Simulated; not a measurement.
# Molecular dynamics of CH6FGeNO (part 1 of 2)

System: CH6FGeNO, SMILES [OH][GeH2][NH]CF.
Method: RKS PBE-d3bjatm/6-31G*.

The geometry comes from this level: PBE0-D4/def2-TZVP. Figures and captions count atoms from 1; the log counts them from 0 in places.

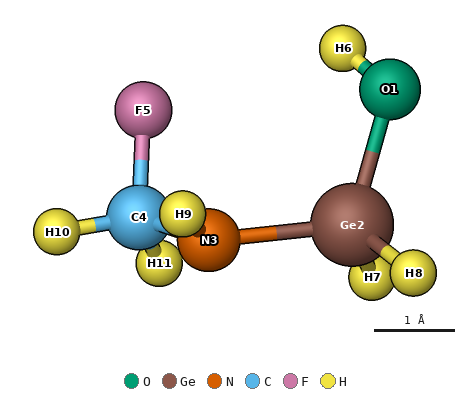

The input geometry (ball-and-stick view, seen at a tilt; atoms are numbered from 1 in the order of the input). Sticks mark near contacts.

Input file
```yaml
crystal:
  periodic: [false, false, false]
  atoms:
    - {symbol: O, position_ang: [-1.352097, 1.304474, -1.235172]}
    - {symbol: Ge, position_ang: [-1.312861, -0.175227, -0.252161]}
    - {symbol: N, position_ang: [0.393800, -0.866172, -0.133536]}
    - {symbol: C, position_ang: [1.316743, -0.225329, 0.702244]}
    - {symbol: F, position_ang: [1.597612, 1.100359, 0.292377]}
    - {symbol: H, position_ang: [-0.644563, 1.904041, -0.980717]}
    - {symbol: H, position_ang: [-1.723165, 0.114762, 1.201247]}
    - {symbol: H, position_ang: [-2.210205, -1.164022, -0.996502]}
    - {symbol: H, position_ang: [0.797938, -1.173019, -1.007180]}
    - {symbol: H, position_ang: [2.278984, -0.741808, 0.712170]}
    - {symbol: H, position_ang: [0.923213, -0.134959, 1.717830]}
basis:
  gaussian: {orbitals: "6-31G*"}
hamiltonian: {xc: {name: PBE}, dispersion: d3bjatm}
md: {timestep: 1 fs, n_steps: 30, ensemble: nve, temperature: 1000, initial_velocities: maxwell_boltzmann, seed: 85}
```

Launched with:
```bash
dft run in.yaml --threads 4 --pin off --events-out ev --progress --plain --max-ram 10444MiB
```

What the program printed
```
Functional definition: PBE
  name "PBE"
  cite "Perdew, Burke & Ernzerhof, Phys. Rev. Lett. 77, 3865 (1996) doi:10.1103/PhysRevLett.77.3865"
  parent pbe
  parameter kappa = 0.804
  parameter beta = 0.06672455060314922
  exchange = pbe_x(kappa = kappa, mu = beta*pi^2/3)
  correlation = pbe_c(beta = beta)
1241 factors; their error is unknown
mean field evaluation 1: about -63871.6403 eV, gradient 7.9e1 eV
mean field evaluation 2: about -63826.4235 eV, gradient 1.6e2 eV
mean field evaluation 4: about -63882.4639 eV, gradient 1.5e1 eV
mean field evaluation 8: about -63882.8889 eV, gradient 3.5e-1 eV
mean field evaluation 16: about -63882.8310 eV, gradient 6.0e-4 eV
mean field -63882.83099473 eV, -2347.6507377182 hartree, gradient 5.5e-5 eV, S^2 0.000000; 0 other end points of the search recorded, 0 dependent functions left out
the calculation of the forces begins
reference -63882.83103216 eV, -2347.6507390939 hartree; 34, 34 occupied and 73, 73 virtual orbitals, 1241 factors
md step     0: t =     0.00 fs  T =  1000.0 K  F+E_penalty+E_count = -63883.03693815 eV  E_kin = 1.163340 eV  conserved = -63881.87359816 eV  (30 SCF iters)
these checks for a lower state are left out or cut short: starts, cluster_reference, orbital_swaps, neighbouring_geometries, increment
1241 factors; their error is unknown
mean field -63882.74276471 eV, -2347.6474953249 hartree, gradient 7.1e-6 eV, S^2 0.000000; 0 other end points of the search recorded, 0 dependent functions left out
the calculation of the forces begins
reference -63882.74280213 eV, -2347.6474966999 hartree; 34, 34 occupied and 73, 73 virtual orbitals, 1241 factors
md step     1: t =     1.00 fs  T =   929.7 K  F+E_penalty+E_count = -63882.94855359 eV  E_kin = 1.081612 eV  conserved = -63881.86694160 eV  (32 SCF iters, 3 dispersion substeps)
[... from here on the SCF iterations and repeated set-up lines of each step are left out, up to the last step ...]
md step     2: t =     2.00 fs  T =   781.8 K  F+E_penalty+E_count = -63882.76792024 eV  E_kin = 0.909518 eV  conserved = -63881.85840246 eV  (31 SCF iters, 3 dispersion substeps)
md step     3: t =     3.00 fs  T =   649.6 K  F+E_penalty+E_count = -63882.61491790 eV  E_kin = 0.755652 eV  conserved = -63881.85926596 eV  (31 SCF iters, 3 dispersion substeps)
md step     4: t =     4.00 fs  T =   542.0 K  F+E_penalty+E_count = -63882.48977998 eV  E_kin = 0.630567 eV  conserved = -63881.85921263 eV  (31 SCF iters, 3 dispersion substeps)
md step     5: t =     5.00 fs  T =   458.8 K  F+E_penalty+E_count = -63882.39054769 eV  E_kin = 0.533782 eV  conserved = -63881.85676552 eV  (32 SCF iters, 3 dispersion substeps)
md step     6: t =     6.00 fs  T =   421.2 K  F+E_penalty+E_count = -63882.34721075 eV  E_kin = 0.489970 eV  conserved = -63881.85724081 eV  (31 SCF iters, 3 dispersion substeps)
md step     7: t =     7.00 fs  T =   425.3 K  F+E_penalty+E_count = -63882.35487448 eV  E_kin = 0.494785 eV  conserved = -63881.86008992 eV  (31 SCF iters, 3 dispersion substeps)
md step     8: t =     8.00 fs  T =   447.7 K  F+E_penalty+E_count = -63882.38077364 eV  E_kin = 0.520873 eV  conserved = -63881.85990097 eV  (32 SCF iters, 3 dispersion substeps)
md step     9: t =     9.00 fs  T =   493.1 K  F+E_penalty+E_count = -63882.43189700 eV  E_kin = 0.573597 eV  conserved = -63881.85830018 eV  (32 SCF iters, 3 dispersion substeps)
md step    10: t =    10.00 fs  T =   567.4 K  F+E_penalty+E_count = -63882.52328948 eV  E_kin = 0.660069 eV  conserved = -63881.86322076 eV  (32 SCF iters, 3 dispersion substeps)
md step    11: t =    11.00 fs  T =   626.5 K  F+E_penalty+E_count = -63882.59452931 eV  E_kin = 0.728848 eV  conserved = -63881.86568118 eV  (32 SCF iters, 3 dispersion substeps)
md step    12: t =    12.00 fs  T =   635.1 K  F+E_penalty+E_count = -63882.60495712 eV  E_kin = 0.738801 eV  conserved = -63881.86615605 eV  (32 SCF iters, 3 dispersion substeps)
md step    13: t =    13.00 fs  T =   583.7 K  F+E_penalty+E_count = -63882.54374544 eV  E_kin = 0.679082 eV  conserved = -63881.86466320 eV  (31 SCF iters, 3 dispersion substeps)
md step    14: t =    14.00 fs  T =   493.2 K  F+E_penalty+E_count = -63882.43293280 eV  E_kin = 0.573754 eV  conserved = -63881.85917855 eV  (32 SCF iters, 3 dispersion substeps)
md step    15: t =    15.00 fs  T =   425.3 K  F+E_penalty+E_count = -63882.34984631 eV  E_kin = 0.494825 eV  conserved = -63881.85502104 eV  (33 SCF iters, 3 dispersion substeps)
md step    16: t =    16.00 fs  T =   431.7 K  F+E_penalty+E_count = -63882.35725231 eV  E_kin = 0.502208 eV  conserved = -63881.85504398 eV  (31 SCF iters, 3 dispersion substeps)
md step    17: t =    17.00 fs  T =   509.6 K  F+E_penalty+E_count = -63882.45319722 eV  E_kin = 0.592862 eV  conserved = -63881.86033481 eV  (32 SCF iters, 3 dispersion substeps)
md step    18: t =    18.00 fs  T =   588.6 K  F+E_penalty+E_count = -63882.55442085 eV  E_kin = 0.684722 eV  conserved = -63881.86969887 eV  (31 SCF iters, 3 dispersion substeps)
md step    19: t =    19.00 fs  T =   572.1 K  F+E_penalty+E_count = -63882.53555208 eV  E_kin = 0.665517 eV  conserved = -63881.87003465 eV  (29 SCF iters, 3 dispersion substeps)
md step    20: t =    20.00 fs  T =   492.7 K  F+E_penalty+E_count = -63882.42514325 eV  E_kin = 0.573235 eV  conserved = -63881.85190791 eV  (31 SCF iters, 3 dispersion substeps)
md step    21: t =    21.00 fs  T =   534.7 K  F+E_penalty+E_count = -63882.47395582 eV  E_kin = 0.622038 eV  conserved = -63881.85191769 eV  (32 SCF iters, 3 dispersion substeps)
md step    22: t =    22.00 fs  T =   693.1 K  F+E_penalty+E_count = -63882.67860876 eV  E_kin = 0.806346 eV  conserved = -63881.87226318 eV  (31 SCF iters, 3 dispersion substeps)
md step    23: t =    23.00 fs  T =   758.8 K  F+E_penalty+E_count = -63882.75747688 eV  E_kin = 0.882703 eV  conserved = -63881.87477354 eV  (32 SCF iters, 3 dispersion substeps)
md step    24: t =    24.00 fs  T =   667.7 K  F+E_penalty+E_count = -63882.64222507 eV  E_kin = 0.776795 eV  conserved = -63881.86543022 eV  (32 SCF iters, 3 dispersion substeps)
md step    25: t =    25.00 fs  T =   516.2 K  F+E_penalty+E_count = -63882.45767176 eV  E_kin = 0.600569 eV  conserved = -63881.85710237 eV  (32 SCF iters, 3 dispersion substeps)
md step    26: t =    26.00 fs  T =   411.9 K  F+E_penalty+E_count = -63882.33251162 eV  E_kin = 0.479162 eV  conserved = -63881.85334956 eV  (32 SCF iters, 3 dispersion substeps)
md step    27: t =    27.00 fs  T =   402.8 K  F+E_penalty+E_count = -63882.32465643 eV  E_kin = 0.468615 eV  conserved = -63881.85604095 eV  (32 SCF iters, 3 dispersion substeps)
md step    28: t =    28.00 fs  T =   454.3 K  F+E_penalty+E_count = -63882.39203180 eV  E_kin = 0.528469 eV  conserved = -63881.86356248 eV  (32 SCF iters, 3 dispersion substeps)
md step    29: t =    29.00 fs  T =   480.0 K  F+E_penalty+E_count = -63882.42640853 eV  E_kin = 0.558356 eV  conserved = -63881.86805289 eV  (32 SCF iters, 3 dispersion substeps)
these checks for a lower state are left out or cut short: starts, cluster_reference, orbital_swaps, neighbouring_geometries, increment
1241 factors; their error is unknown
mean field -63882.17175649 eV, -2347.6265111598 hartree, gradient 9.0e-6 eV, S^2 0.000000; 0 other end points of the search recorded, 0 dependent functions left out
the calculation of the forces begins
reference -63882.17179457 eV, -2347.6265125592 hartree; 34, 34 occupied and 73, 73 virtual orbitals, 1241 factors
1241 factors; their error is unknown
mean field evaluation 256: about -63881.2988 eV, gradient 2.2e1 eV
mean field -63882.17175649 eV, -2347.6265111598 hartree, gradient 2.3e-5 eV, S^2 0.000000; 1 other end points of the search recorded, 0 dependent functions left out
the calculation of the forces begins
reference -63882.17179457 eV, -2347.6265125591 hartree; 34, 34 occupied and 73, 73 virtual orbitals, 1241 factors
md step    30: t =    30.00 fs  T =   436.9 K  F+E_penalty+E_count = -63882.37279716 eV  E_kin = 0.508236 eV  conserved = -63881.86456115 eV  (30 SCF iters, 3 dispersion substeps)
```

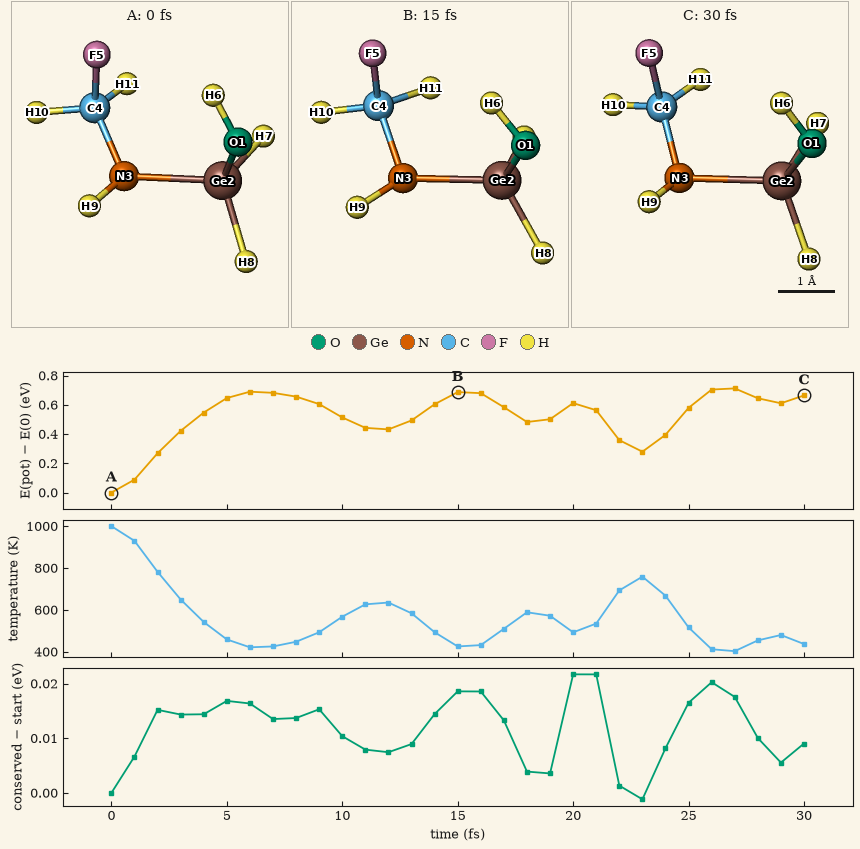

Frames of the molecular dynamics (ball-and-stick, seen at a tilt) above the curves, on which the letters mark them. The trajectory kept here has 31 frames over 30 fs. The temperature starts at 1000 K, ranges from 403 to 1000 K and averages 524 K over the second half. The potential energy ends 0.664 eV above its first value. The conserved quantity stays within 0.023 eV. After an unweighted best fit of the last frame on the first, the root-mean-square displacement is 0.24 Å, and H10 has moved furthest (0.42 Å).

```
Total energy: -63882.37283524 eV, -2347.6339006674 hartree
Atom 0 at    -1.585389     1.404515    -1.279752 Å, force     0.458523    -1.037411     0.212926 eV/Å
Atom 1 at    -1.292356    -0.186820    -0.255035 Å, force     0.804747     2.384908    -0.689035 eV/Å
Atom 2 at     0.470623    -0.915810    -0.173761 Å, force    -3.034908     0.921446     2.679063 eV/Å
Atom 3 at     1.209728    -0.209237     0.775865 Å, force     2.613230     0.389993     0.124336 eV/Å
Atom 4 at     1.748134     1.056734     0.313080 Å, force    -0.232866    -0.622439    -0.038224 eV/Å
Atom 5 at    -0.821555     2.037792    -1.360215 Å, force    -0.351674    -0.832272     0.405725 eV/Å
Atom 6 at    -1.541272     0.347391     1.164922 Å, force    -0.059979    -0.310373     0.370499 eV/Å
Atom 7 at    -2.232751    -1.214683    -0.803408 Å, force    -0.598054    -0.520319    -0.418735 eV/Å
Atom 8 at     0.834166    -1.067011    -1.057633 Å, force     1.647568    -0.466009    -2.255996 eV/Å
Atom 9 at     2.055708    -0.786730     1.217834 Å, force     0.378975    -0.044980    -0.912331 eV/Å
Atom 10 at     0.723904     0.055970     1.691507 Å, force    -1.625561     0.137453     0.521773 eV/Å
Dipole moment:     0.171917    -0.328972     0.100866 e Å
```

Trajectory as extended XYZ (Å, eV, eV/Å), 19 of the 31 frames kept, from step=0 to step=30
```
11
Properties=species:S:1:pos:R:3:forces:R:3 step=0 time_fs=0.0 energy=-63883.03694 temperature=1000.0
O    -1.3521    1.3045   -1.2352   -0.7950   0.0796  -0.7895
Ge   -1.3129   -0.1752   -0.2522   -0.0079  -0.0512   0.1833
N     0.3938   -0.8662   -0.1335   -0.1454  -0.5728   0.3399
C     1.3167   -0.2253    0.7022    0.0935   0.2388   0.0605
F     1.5976    1.1004    0.2924    0.1162   0.6108  -0.1826
H    -0.6446    1.9040   -0.9807    0.6736   0.4202   0.3388
H    -1.7232    0.1148    1.2012   -0.0580  -0.0141   0.3207
H    -2.2102   -1.1640   -0.9965   -0.1623  -0.1725  -0.1425
H     0.7979   -1.1730   -1.0072    0.1560  -0.1326  -0.5241
H     2.2790   -0.7418    0.7122    0.3160  -0.3014   0.0311
H     0.9232   -0.1350    1.7178   -0.1866  -0.1047   0.3645
11
Properties=species:S:1:pos:R:3:forces:R:3 step=2 time_fs=2.0 energy=-63882.76792 temperature=781.8
O    -1.3739    1.2868   -1.2272    0.2970   1.4174  -0.6526
Ge   -1.3091   -0.1696   -0.2564   -0.6669  -1.3314   0.5023
N     0.4033   -0.8688   -0.1436   -1.6150   0.3978   2.2847
C     1.2980   -0.2163    0.6973    0.6405   0.1253   2.6696
F     1.6075    1.0939    0.2971    0.1840   0.7306  -0.4923
H    -0.6177    1.8634   -0.9561   -0.2874  -0.1906  -0.1153
H    -1.6677    0.0562    1.2317   -0.0680   0.0944   0.1574
H    -2.3000   -1.1594   -0.9905    0.4030   0.2565   0.2090
H     0.7529   -1.1999   -0.9846    1.2684  -0.8548  -2.1848
H     2.2465   -0.7700    0.8072    0.1983  -0.0656  -0.4606
H     0.9839   -0.0634    1.8273   -0.3538  -0.5796  -1.9173
11
Properties=species:S:1:pos:R:3:forces:R:3 step=3 time_fs=3.0 energy=-63882.61492 temperature=649.6
O    -1.3846    1.2791   -1.2238    0.7397   1.9475  -0.6135
Ge   -1.3073   -0.1669   -0.2584   -0.9547  -1.8682   0.7598
N     0.4065   -0.8698   -0.1464   -1.4992   0.1460   1.4376
C     1.2893   -0.2116    0.6977    1.1991  -0.0905   3.2160
F     1.6126    1.0912    0.2991    0.2193   0.7754  -0.6037
H    -0.6059    1.8419   -0.9442   -0.6677  -0.3619  -0.3078
H    -1.6409    0.0280    1.2497   -0.0639   0.1425   0.0109
H    -2.3403   -1.1543   -0.9852    0.6196   0.3868   0.3197
H     0.7470   -1.2246   -1.0028    1.0116  -0.5003  -1.2249
H     2.2337   -0.7858    0.8492    0.0042   0.1351  -0.6800
H     1.0100   -0.0349    1.8587   -0.6079  -0.7123  -2.3142
11
Properties=species:S:1:pos:R:3:forces:R:3 step=5 time_fs=5.0 energy=-63882.39055 temperature=458.8
O    -1.4048    1.2673   -1.2182    0.8200   2.3085  -0.7599
Ge   -1.3041   -0.1625   -0.2622   -1.3077  -2.6987   1.3267
N     0.4102   -0.8719   -0.1500   -0.7927  -0.8131  -0.9489
C     1.2750   -0.2025    0.7062    1.9710  -0.6035   3.0350
F     1.6231    1.0871    0.3022    0.3088   0.8575  -0.7532
H    -0.6026    1.7890   -0.9304   -0.6181  -0.0701  -0.4175
H    -1.5892   -0.0239    1.2845   -0.0636   0.2446  -0.2911
H    -2.4019   -1.1325   -0.9649    0.8457   0.4495   0.3940
H     0.7597   -1.2822   -1.0603    0.1517   0.6825   1.3956
H     2.2071   -0.8120    0.9120   -0.1600   0.4001  -0.9794
H     1.0420    0.0011    1.8548   -1.1550  -0.7572  -2.0013
```

Timing: the run behind this (11 atoms in its input) took 38 s of wall time on 4 threads of Arm Neoverse V1. The host was shared, so the time is rough. The program was a development build.
